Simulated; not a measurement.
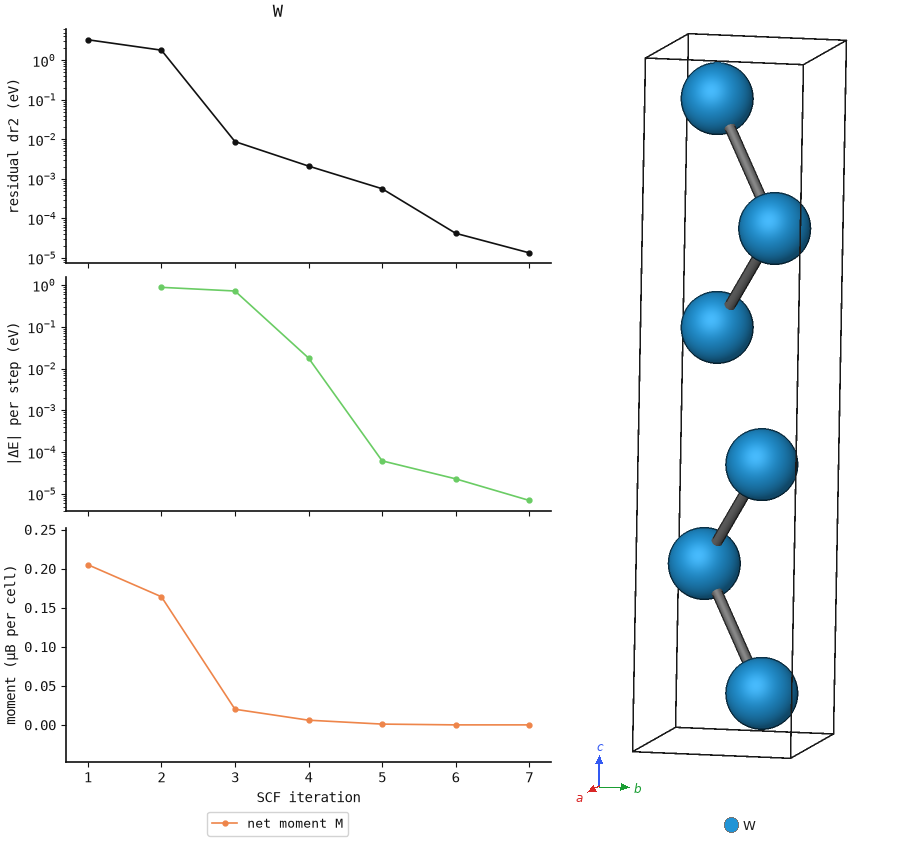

Beside the plot: the structure in its conventional cell.

The plot shows the SCF iterations of a calculation: density residual dr2, step-to-step change of the Harris–Foulkes energy, magnetic moments. dr2 is the charge part; the magnetisation has a residual of its own.

W (6 atoms in the cell), run with an electronic-structure code.

```
crystal:
  lattice:
    - [-2.03, -2.03, 0.0]
    - [2.03, -2.03, 0.0]
    - [-0.609, -0.609, 12.18]
  atoms:
    - { symbol: W, position: [-0.274995, 0.0, 0.91665], spin: 0.2 }
    - { symbol: W, position: [0.475005, 0.5, 0.0833166667], spin: 0.2 }
    - { symbol: W, position: [-0.074995, 0.0, 0.2499833333], spin: 0.2 }
    - { symbol: W, position: [0.375005, 0.5, 0.41665], spin: 0.2 }
    - { symbol: W, position: [-0.174995, 0.0, 0.5833166667], spin: 0.2 }
    - { symbol: W, position: [0.275005, 0.5, 0.7499833333], spin: 0.2 }
  symmetry: { detect: false }
basis:
  ecutwfc: 420
kpoints:
  mp_grid: { grid: [16, 16, 4] }
hamiltonian:
  xc: pbesol
scf:
  occupations: { method: gaussian, width: 0.15 }
  lower_state_search: light
output:
  forces: true
  eigenvalues: true
  stress: true
magnetization:
  spin_polarized: true
```

Command:
```bash
dft run input.yaml --threads 2 --pin off --max-ram 5120MiB --backend cpu --events-out ev --progress --plain --runs-dir out
```

**Did the calculation converge?**

It did not finish: the time limit cut it off after 7 iterations. The residual is still falling at the last step (down to 1.3 × 10⁻⁵). From the first spectrum the program read the system as a metal and chose the Kerker preconditioner.

**What happens to the magnetisation?**

The net moment goes from 0.20 to 0.00 μB per cell, though in an unconverged run this needn't be final.

The run behind this (6 atoms in its input) was stopped at its time limit after 2.9 min of wall time on 2 threads of Arm Neoverse V1, with a peak memory of 3 GiB. The host was shared, so the time is rough. The program was a development build.
